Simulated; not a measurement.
# AsF (singlet): PBE, BLYP, r2SCAN, B97M-V, PBE0, B3LYP, wB97M-V, B2PLYP over vertical spin and charge gaps, def2-QZVPP

Aim: run AsF (singlet) with these functionals over vertical spin and charge gaps, and hold them against the top wave-function level at the same points.

Method: def2-QZVPP, all electrons in the functionals, frozen cores in the correlation of double hybrids and RPA; program: unnamed code, Gaussian basis.

To be run: PBE, BLYP, r2SCAN, B97M-V, PBE0, B3LYP, wB97M-V, B2PLYP, at charge 0, singlet; charge 0, triplet; charge 1, doublet.

6 further runs of the same task are left out: 6 set aside as unsound or not needed.

## Step 1: What is computed

The geometry is a PBE0/def2-TZVP stationary point (not a proven minimum). No spin-orbit coupling is included. The filled d shell of As may be among the frozen orbitals whatever the setting's name suggests; the logs give the count.

2 atoms, charge 0, spin multiplicity 1.

Atoms are counted from 1 here; the program's logs count them from 0.

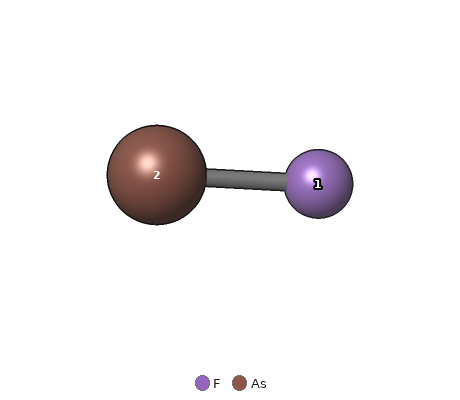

The geometry (fluorine purple, arsenic brown); atoms are numbered from 1 in the order of the file.

As a file:

```tsv
atom	x (Å)	y (Å)	z (Å)
F1	0.00000	0.00000	0.00000
As2	0.00000	0.00000	1.73700
```

No dispersion term is added; B97M-V, wB97M-V hold VV10 nonlocal correlation. B3LYP takes the VWN-RPA correlation.

The geometry shown and the zero of energy belong to the point charge 0, singlet. The yardstick, RCCSD(T), and other wave-function levels (R restricted, U unrestricted, valence and pair active spaces) come from earlier runs.

## Step 2: PBE, charge 0, singlet

The input, in.yaml:

```yaml
crystal:
  periodic: [false, false, false]
  atoms:
    - {symbol: F, position_ang: [0.000000, 0.000000, 0.000000]}
    - {symbol: As, position_ang: [0.000000, 0.000000, 1.737000]}
basis:
  gaussian: {orbitals: "def2-QZVPP.json"}
magnetization: {spin_polarized: true, initial_magnetization: 0}
hamiltonian: {xc: {name: PBE}}
output: {orbitals: {seedname: orbitals}}
```

On the command line:

```sh
dft run in.yaml --threads 1 --pin off --events-out ev --progress --plain --max-ram 2393MiB
```

Standard output:

```text
Functional definition: PBE
  name "PBE"
  cite "Perdew, Burke & Ernzerhof, Phys. Rev. Lett. 77, 3865 (1996) doi:10.1103/PhysRevLett.77.3865"
  parent pbe
  parameter kappa = 0.804
  parameter beta = 0.06672455060314922
  exchange = pbe_x(kappa = kappa, mu = beta*pi^2/3)
  correlation = pbe_c(beta = beta)
674 factors; their error is unknown
mean field evaluation 1: about -63545.3056 eV, gradient 2.7e1 eV
mean field evaluation 2: about -63509.5565 eV, gradient 1.0e2 eV
mean field evaluation 4: about -63547.0000 eV, gradient 9.2e0 eV
mean field evaluation 8: about -63547.1938 eV, gradient 4.9e0 eV
mean field evaluation 16: about -63547.2822 eV, gradient 8.0e-2 eV
mean field evaluation 32: about -63545.3056 eV, gradient 2.7e1 eV
mean field evaluation 64: about -63548.2657 eV, gradient 1.4e-5 eV
mean field -63548.26567211 eV, -2335.3556888885 hartree, gradient 1.7e-5 eV, S^2 1.005987; 6 other end points of the search recorded, 0 dependent functions left out
reference -63548.26570053 eV, -2335.3556899329 hartree; 21, 21 occupied and 125, 125 virtual orbitals, 674 factors
Total energy: -63548.26570053 eV, -2335.3556899329 hartree
```

Wall time 16 s (1 thread of Arm Neoverse V2, shared host).

From the report: ⟨S²⟩ of the determinant 1.006 (pure singlet: 0.00). The determinant is far from a pure spin state, so its energy mixes those of several spin states (harmless only where they are near-degenerate, as at dissociation).

## Step 3: PBE, charge 0, triplet

in.yaml: that of step 2 with these lines changed.

```diff
@@ -7,3 +7,3 @@
   gaussian: {orbitals: "def2-QZVPP.json"}
-magnetization: {spin_polarized: true, initial_magnetization: 0}
+magnetization: {spin_polarized: true, initial_magnetization: 2}
 hamiltonian: {xc: {name: PBE}}
```

Launched as before.

Standard output:

```text
Functional definition: PBE
  name "PBE"
  cite "Perdew, Burke & Ernzerhof, Phys. Rev. Lett. 77, 3865 (1996) doi:10.1103/PhysRevLett.77.3865"
  parent pbe
  parameter kappa = 0.804
  parameter beta = 0.06672455060314922
  exchange = pbe_x(kappa = kappa, mu = beta*pi^2/3)
  correlation = pbe_c(beta = beta)
674 factors; their error is unknown
mean field evaluation 1: about -63546.8553 eV, gradient 2.6e1 eV
mean field evaluation 2: about -63520.5858 eV, gradient 9.3e1 eV
mean field evaluation 4: about -63548.5580 eV, gradient 3.0e0 eV
mean field evaluation 8: about -63548.5771 eV, gradient 1.5e-1 eV
mean field evaluation 16: about -63548.5771 eV, gradient 3.2e-5 eV
mean field -63548.57711104 eV, -2335.3671340582 hartree, gradient 3.2e-5 eV, S^2 2.002851; 0 other end points of the search recorded, 0 dependent functions left out
reference -63548.57714170 eV, -2335.3671351849 hartree; 22, 20 occupied and 124, 126 virtual orbitals, 674 factors
Total energy: -63548.57714170 eV, -2335.3671351849 hartree
```

Run time: 2.6 s. Hardware: 1 thread of Arm Neoverse V2, shared host.

From the report: ⟨S²⟩ of the determinant 2.003 (pure triplet: 2.00).

From charge 0, singlet: -7.2 kcal/mol.

## Step 4: PBE, charge 1, doublet

in.yaml: that of step 3 with these lines changed.

```diff
@@ -7,3 +7,4 @@
   gaussian: {orbitals: "def2-QZVPP.json"}
-magnetization: {spin_polarized: true, initial_magnetization: 2}
+total_charge: 1
+magnetization: {spin_polarized: true, initial_magnetization: 1}
 hamiltonian: {xc: {name: PBE}}
```

Same command.

Standard output:

```text
Functional definition: PBE
  name "PBE"
  cite "Perdew, Burke & Ernzerhof, Phys. Rev. Lett. 77, 3865 (1996) doi:10.1103/PhysRevLett.77.3865"
  parent pbe
  parameter kappa = 0.804
  parameter beta = 0.06672455060314922
  exchange = pbe_x(kappa = kappa, mu = beta*pi^2/3)
  correlation = pbe_c(beta = beta)
674 factors; their error is unknown
mean field evaluation 1: about -63520.2735 eV, gradient 8.0e1 eV
mean field evaluation 2: about -63233.8179 eV, gradient 1.8e2 eV
mean field evaluation 4: about -63538.4219 eV, gradient 2.0e1 eV
mean field evaluation 8: about -63539.1807 eV, gradient 6.1e-1 eV
mean field evaluation 16: about -63539.1781 eV, gradient 1.3e-4 eV
mean field -63539.17813333 eV, -2335.0217279982 hartree, gradient 1.4e-5 eV, S^2 0.752684; 1 other end points of the search recorded, 0 dependent functions left out
reference -63539.17816598 eV, -2335.0217291981 hartree; 21, 20 occupied and 125, 126 virtual orbitals, 674 factors
Total energy: -63539.17816598 eV, -2335.0217291981 hartree
```

Wall time 4.4 s (1 thread of Arm Neoverse V2, shared host).

From the report: ⟨S²⟩ of the determinant 0.753 (pure doublet: 0.75).

From charge 0, singlet: +209.6 kcal/mol.

## Step 5: BLYP, charge 0, singlet

The input, in.yaml:

```yaml
crystal:
  periodic: [false, false, false]
  atoms:
    - {symbol: F, position_ang: [0.000000, 0.000000, 0.000000]}
    - {symbol: As, position_ang: [0.000000, 0.000000, 1.737000]}
basis:
  gaussian: {orbitals: "def2-QZVPP.json"}
magnetization: {spin_polarized: true, initial_magnetization: 0}
hamiltonian: {xc: {name: BLYP}}
```

Launched as before.

Standard output (excerpt; [...] marks lines left out):

```text
Functional definition: BLYP
  name "BLYP"
  cite "Becke, Phys. Rev. A 38, 3098 (1988) doi:10.1103/PhysRevA.38.3098"
  cite "Lee, Yang & Parr, Phys. Rev. B 37, 785 (1988) doi:10.1103/PhysRevB.37.785"
[...]
674 factors; their error is unknown
[...]
mean field -63561.35859823 eV, -2335.8368450489 hartree, gradient 7.0e-6 eV, S^2 1.004297; 6 other end points of the search recorded, 0 dependent functions left out
reference -63561.35882120 eV, -2335.8368532429 hartree; 21, 21 occupied and 125, 125 virtual orbitals, 674 factors
Total energy: -63561.35882120 eV, -2335.8368532429 hartree
```

It took 14 s on 1 thread of Arm Neoverse V2, shared host.

From the report: ⟨S²⟩ of the determinant 1.004 (pure singlet: 0.00). The determinant is far from a pure spin state, so its energy mixes those of several spin states (harmless only where they are near-degenerate, as at dissociation).

## Step 6: BLYP, charge 0, triplet

in.yaml: that of step 5 with these lines changed.

```diff
@@ -7,3 +7,3 @@
   gaussian: {orbitals: "def2-QZVPP.json"}
-magnetization: {spin_polarized: true, initial_magnetization: 0}
+magnetization: {spin_polarized: true, initial_magnetization: 2}
 hamiltonian: {xc: {name: BLYP}}
```

The command is unchanged.

Standard output:

```text
Functional definition: BLYP
  name "BLYP"
  cite "Becke, Phys. Rev. A 38, 3098 (1988) doi:10.1103/PhysRevA.38.3098"
  cite "Lee, Yang & Parr, Phys. Rev. B 37, 785 (1988) doi:10.1103/PhysRevB.37.785"
  parameter beta = 0.0042
  parameter a = 0.04918
  parameter b = 0.132
  parameter c = 0.2533
  parameter d = 0.349
  exchange = b88_x(beta = beta)
  correlation = lyp_c(a = a, b = b, c = c, d = d)
674 factors; their error is unknown
mean field evaluation 1: about -63559.6209 eV, gradient 2.8e1 eV
mean field evaluation 2: about -63525.6237 eV, gradient 1.0e2 eV
mean field evaluation 4: about -63561.5704 eV, gradient 3.6e0 eV
mean field evaluation 8: about -63561.5987 eV, gradient 1.5e-1 eV
mean field evaluation 16: about -63561.5987 eV, gradient 3.7e-5 eV
mean field -63561.59871643 eV, -2335.8456692297 hartree, gradient 3.7e-5 eV, S^2 2.002082; 0 other end points of the search recorded, 0 dependent functions left out
reference -63561.59893967 eV, -2335.8456774339 hartree; 22, 20 occupied and 124, 126 virtual orbitals, 674 factors
Total energy: -63561.59893967 eV, -2335.8456774339 hartree
```

It took 2.6 s on 1 thread of Arm Neoverse V2, shared host.

From the report: ⟨S²⟩ of the determinant 2.002 (pure triplet: 2.00).

From charge 0, singlet: -5.5 kcal/mol.

## Step 7: BLYP, charge 1, doublet

in.yaml: that of step 6 with these lines changed.

```diff
@@ -7,3 +7,4 @@
   gaussian: {orbitals: "def2-QZVPP.json"}
-magnetization: {spin_polarized: true, initial_magnetization: 2}
+total_charge: 1
+magnetization: {spin_polarized: true, initial_magnetization: 1}
 hamiltonian: {xc: {name: BLYP}}
```

The command is unchanged.

Standard output:

```text
Functional definition: BLYP
  name "BLYP"
  cite "Becke, Phys. Rev. A 38, 3098 (1988) doi:10.1103/PhysRevA.38.3098"
  cite "Lee, Yang & Parr, Phys. Rev. B 37, 785 (1988) doi:10.1103/PhysRevB.37.785"
  parameter beta = 0.0042
  parameter a = 0.04918
  parameter b = 0.132
  parameter c = 0.2533
  parameter d = 0.349
  exchange = b88_x(beta = beta)
  correlation = lyp_c(a = a, b = b, c = c, d = d)
674 factors; their error is unknown
mean field evaluation 1: about -63532.7621 eV, gradient 8.3e1 eV
mean field evaluation 2: about -63242.3653 eV, gradient 1.8e2 eV
mean field evaluation 4: about -63551.5160 eV, gradient 2.1e1 eV
mean field evaluation 8: about -63552.3916 eV, gradient 6.7e-1 eV
mean field evaluation 16: about -63552.3894 eV, gradient 1.7e-4 eV
mean field -63552.38939383 eV, -2335.5072328666 hartree, gradient 3.6e-5 eV, S^2 0.751853; 1 other end points of the search recorded, 0 dependent functions left out
reference -63552.38962986 eV, -2335.5072415405 hartree; 21, 20 occupied and 125, 126 virtual orbitals, 674 factors
Total energy: -63552.38962986 eV, -2335.5072415405 hartree
```

Wall time 4 s (1 thread of Arm Neoverse V2, shared host).

From the report: ⟨S²⟩ of the determinant 0.752 (pure doublet: 0.75).

From charge 0, singlet: +206.8 kcal/mol.

## Step 8: r2SCAN, charge 0, singlet

The input, in.yaml:

```yaml
crystal:
  periodic: [false, false, false]
  atoms:
    - {symbol: F, position_ang: [0.000000, 0.000000, 0.000000]}
    - {symbol: As, position_ang: [0.000000, 0.000000, 1.737000]}
basis:
  gaussian: {orbitals: "def2-QZVPP.json"}
magnetization: {spin_polarized: true, initial_magnetization: 0}
hamiltonian: {xc: {name: r2SCAN}}
```

Launched as before.

Standard output (excerpt; [...] marks lines left out):

```text
Functional definition: r2SCAN
  name "r2SCAN"
  cite "Furness, Kaplan, Ning, Perdew & Sun, J. Phys. Chem. Lett. 11, 8208 (2020) doi:10.1021/acs.jpclett.0c02405"
  cite "Furness, Kaplan, Ning, Perdew & Sun, J. Phys. Chem. Lett. 11, 9248 (2020) doi:10.1021/acs.jpclett.0c03077"
  parent r2scan
[...]
674 factors; their error is unknown
[...]
mean field -63558.43954224 eV, -2335.7295717197 hartree, gradient 7.1e-6 eV, S^2 1.013497; 4 other end points of the search recorded, 0 dependent functions left out
reference -63558.43955372 eV, -2335.7295721414 hartree; 21, 21 occupied and 125, 125 virtual orbitals, 674 factors
Total energy: -63558.43955372 eV, -2335.7295721414 hartree
```

Run time: 28 s. Hardware: 1 thread of Arm Neoverse V2, shared host; peak memory 0.27 GiB.

From the report: ⟨S²⟩ of the determinant 1.013 (pure singlet: 0.00). The determinant is far from a pure spin state, so its energy mixes those of several spin states (harmless only where they are near-degenerate, as at dissociation).

## Step 9: r2SCAN, charge 0, triplet

in.yaml: that of step 8 with these lines changed.

```diff
@@ -7,3 +7,3 @@
   gaussian: {orbitals: "def2-QZVPP.json"}
-magnetization: {spin_polarized: true, initial_magnetization: 0}
+magnetization: {spin_polarized: true, initial_magnetization: 2}
 hamiltonian: {xc: {name: r2SCAN}}
```

Launched as before.

Standard output:

```text
Functional definition: r2SCAN
  name "r2SCAN"
  cite "Furness, Kaplan, Ning, Perdew & Sun, J. Phys. Chem. Lett. 11, 8208 (2020) doi:10.1021/acs.jpclett.0c02405"
  cite "Furness, Kaplan, Ning, Perdew & Sun, J. Phys. Chem. Lett. 11, 9248 (2020) doi:10.1021/acs.jpclett.0c03077"
  parent r2scan
  parameter k0 = 0.174
  parameter k1 = 0.065
  parameter a1 = 4.9479
  exchange = r2scan_x(k0 = k0, k1 = k1, a1 = a1)
  correlation = r2scan_c
674 factors; their error is unknown
mean field evaluation 1: about -63557.1587 eV, gradient 2.4e1 eV
mean field evaluation 2: about -63541.8567 eV, gradient 7.3e1 eV
mean field evaluation 4: about -63558.7433 eV, gradient 1.7e0 eV
mean field evaluation 8: about -63558.7500 eV, gradient 1.8e-1 eV
mean field evaluation 16: about -63558.7500 eV, gradient 6.2e-5 eV
mean field -63558.74998710 eV, -2335.7409803578 hartree, gradient 6.2e-5 eV, S^2 2.007797; 0 other end points of the search recorded, 0 dependent functions left out
reference -63558.74999864 eV, -2335.7409807818 hartree; 22, 20 occupied and 124, 126 virtual orbitals, 674 factors
Total energy: -63558.74999864 eV, -2335.7409807818 hartree
```

Run time: 6 s. Hardware: 1 thread of Arm Neoverse V2, shared host.

From the report: ⟨S²⟩ of the determinant 2.008 (pure triplet: 2.00).

From charge 0, singlet: -7.2 kcal/mol.

## Step 10: r2SCAN, charge 1, doublet

in.yaml: that of step 9 with these lines changed.

```diff
@@ -7,3 +7,4 @@
   gaussian: {orbitals: "def2-QZVPP.json"}
-magnetization: {spin_polarized: true, initial_magnetization: 2}
+total_charge: 1
+magnetization: {spin_polarized: true, initial_magnetization: 1}
 hamiltonian: {xc: {name: r2SCAN}}
```

Launched as before.

Standard output:

```text
Functional definition: r2SCAN
  name "r2SCAN"
  cite "Furness, Kaplan, Ning, Perdew & Sun, J. Phys. Chem. Lett. 11, 8208 (2020) doi:10.1021/acs.jpclett.0c02405"
  cite "Furness, Kaplan, Ning, Perdew & Sun, J. Phys. Chem. Lett. 11, 9248 (2020) doi:10.1021/acs.jpclett.0c03077"
  parent r2scan
  parameter k0 = 0.174
  parameter k1 = 0.065
  parameter a1 = 4.9479
  exchange = r2scan_x(k0 = k0, k1 = k1, a1 = a1)
  correlation = r2scan_c
674 factors; their error is unknown
mean field evaluation 1: about -63532.2592 eV, gradient 7.5e1 eV
mean field evaluation 2: about -63307.7238 eV, gradient 1.9e2 eV
mean field evaluation 4: about -63548.8947 eV, gradient 1.2e1 eV
mean field evaluation 8: about -63549.0924 eV, gradient 8.9e-2 eV
mean field evaluation 16: about -63549.0892 eV, gradient 7.8e-5 eV
mean field -63549.08921852 eV, -2335.3859536609 hartree, gradient 7.8e-5 eV, S^2 0.755558; 3 other end points of the search recorded, 0 dependent functions left out
reference -63549.08922978 eV, -2335.3859540745 hartree; 21, 20 occupied and 125, 126 virtual orbitals, 674 factors
Total energy: -63549.08922978 eV, -2335.3859540745 hartree
```

Run time: 10 s. Hardware: 1 thread of Arm Neoverse V2, shared host.

From the report: ⟨S²⟩ of the determinant 0.756 (pure doublet: 0.75).

From charge 0, singlet: +215.6 kcal/mol.

## Step 11: B97M-V, charge 0, singlet

The input, in.yaml:

```yaml
crystal:
  periodic: [false, false, false]
  atoms:
    - {symbol: F, position_ang: [0.000000, 0.000000, 0.000000]}
    - {symbol: As, position_ang: [0.000000, 0.000000, 1.737000]}
basis:
  gaussian: {orbitals: "def2-QZVPP.json"}
magnetization: {spin_polarized: true, initial_magnetization: 0}
hamiltonian: {xc: {name: B97M-V}}
```

The command is unchanged.

Standard output (excerpt; [...] marks lines left out):

```text
Functional definition: B97M-V
  name "B97M-V"
  cite "Mardirossian & Head-Gordon, J. Chem. Phys. 142, 074111 (2015) doi:10.1063/1.4907719"
  cite "Becke, J. Chem. Phys. 107, 8554 (1997) doi:10.1063/1.475007"
  cite "Vydrov & Van Voorhis, J. Chem. Phys. 133, 244103 (2010) doi:10.1063/1.3521275"
  # Of w^i u^j: cxij and so on, Table III.
[...]
  gx(w, u) = cx00 + cx01*u + cx02*u^2 + (cx10 + cx11*u)*w
  gss(w, u) = css00 + css02*u^2 + css10*w + (css32*w^3 + css42*w^4)*u^2
  gos(w, u) = cos00 + cos01*u + cos03*u^3 + cos10*w + cos32*w^3*u^2
[...]
      + integral(e_c_pw_mod_opposite_spin*gos(b97_w_opposite, b97_u_opposite)) + vv10(b, c)
674 factors; their error is unknown
[...]
mean field -63547.40313254 eV, -2335.3239911439 hartree, gradient 1.3e-5 eV, S^2 1.008425; 6 other end points of the search recorded, 0 dependent functions left out
reference -63547.40317488 eV, -2335.3239926998 hartree; 21, 21 occupied and 125, 125 virtual orbitals, 674 factors
Total energy: -63547.40317488 eV, -2335.3239926998 hartree
```

Run time: 48 s. Hardware: 1 thread of Arm Neoverse V2, shared host; peak memory 0.32 GiB.

From the report: ⟨S²⟩ of the determinant 1.008 (pure singlet: 0.00). The determinant is far from a pure spin state, so its energy mixes those of several spin states (harmless only where they are near-degenerate, as at dissociation).

## Step 12: B97M-V, charge 0, triplet

in.yaml: that of step 11 with these lines changed.

```diff
@@ -7,3 +7,3 @@
   gaussian: {orbitals: "def2-QZVPP.json"}
-magnetization: {spin_polarized: true, initial_magnetization: 0}
+magnetization: {spin_polarized: true, initial_magnetization: 2}
 hamiltonian: {xc: {name: B97M-V}}
```

The command is unchanged.

Standard output (excerpt; [...] marks lines left out):

```text
Functional definition: B97M-V
  name "B97M-V"
  cite "Mardirossian & Head-Gordon, J. Chem. Phys. 142, 074111 (2015) doi:10.1063/1.4907719"
  cite "Becke, J. Chem. Phys. 107, 8554 (1997) doi:10.1063/1.475007"
  cite "Vydrov & Van Voorhis, J. Chem. Phys. 133, 244103 (2010) doi:10.1063/1.3521275"
  # Of w^i u^j: cxij and so on, Table III.
[...]
  gx(w, u) = cx00 + cx01*u + cx02*u^2 + (cx10 + cx11*u)*w
  gss(w, u) = css00 + css02*u^2 + css10*w + (css32*w^3 + css42*w^4)*u^2
  gos(w, u) = cos00 + cos01*u + cos03*u^3 + cos10*w + cos32*w^3*u^2
[...]
      + integral(e_c_pw_mod_opposite_spin*gos(b97_w_opposite, b97_u_opposite)) + vv10(b, c)
674 factors; their error is unknown
[...]
mean field -63547.72510282 eV, -2335.3358233336 hartree, gradient 4.9e-5 eV, S^2 2.004904; 0 other end points of the search recorded, 0 dependent functions left out
reference -63547.72514827 eV, -2335.3358250037 hartree; 22, 20 occupied and 124, 126 virtual orbitals, 674 factors
Total energy: -63547.72514827 eV, -2335.3358250037 hartree
```

It took 9 s on 1 thread of Arm Neoverse V2, shared host.

From the report: ⟨S²⟩ of the determinant 2.005 (pure triplet: 2.00).

From charge 0, singlet: -7.4 kcal/mol.

## Step 13: B97M-V, charge 1, doublet

in.yaml: that of step 12 with these lines changed.

```diff
@@ -7,3 +7,4 @@
   gaussian: {orbitals: "def2-QZVPP.json"}
-magnetization: {spin_polarized: true, initial_magnetization: 2}
+total_charge: 1
+magnetization: {spin_polarized: true, initial_magnetization: 1}
 hamiltonian: {xc: {name: B97M-V}}
```

The command is unchanged.

Standard output (excerpt; [...] marks lines left out):

```text
Functional definition: B97M-V
  name "B97M-V"
  cite "Mardirossian & Head-Gordon, J. Chem. Phys. 142, 074111 (2015) doi:10.1063/1.4907719"
  cite "Becke, J. Chem. Phys. 107, 8554 (1997) doi:10.1063/1.475007"
  cite "Vydrov & Van Voorhis, J. Chem. Phys. 133, 244103 (2010) doi:10.1063/1.3521275"
  # Of w^i u^j: cxij and so on, Table III.
[...]
  gx(w, u) = cx00 + cx01*u + cx02*u^2 + (cx10 + cx11*u)*w
  gss(w, u) = css00 + css02*u^2 + css10*w + (css32*w^3 + css42*w^4)*u^2
  gos(w, u) = cos00 + cos01*u + cos03*u^3 + cos10*w + cos32*w^3*u^2
[...]
      + integral(e_c_pw_mod_opposite_spin*gos(b97_w_opposite, b97_u_opposite)) + vv10(b, c)
674 factors; their error is unknown
[...]
mean field -63538.25086155 eV, -2334.9876513887 hartree, gradient 4.4e-5 eV, S^2 0.753884; 3 other end points of the search recorded, 0 dependent functions left out
reference -63538.25090697 eV, -2334.9876530577 hartree; 21, 20 occupied and 125, 126 virtual orbitals, 674 factors
Total energy: -63538.25090697 eV, -2334.9876530577 hartree
```

Wall time 14 s (1 thread of Arm Neoverse V2, shared host); peak memory 0.27 GiB.

From the report: ⟨S²⟩ of the determinant 0.754 (pure doublet: 0.75).

From charge 0, singlet: +211.1 kcal/mol.

[end of part 1 of 2]
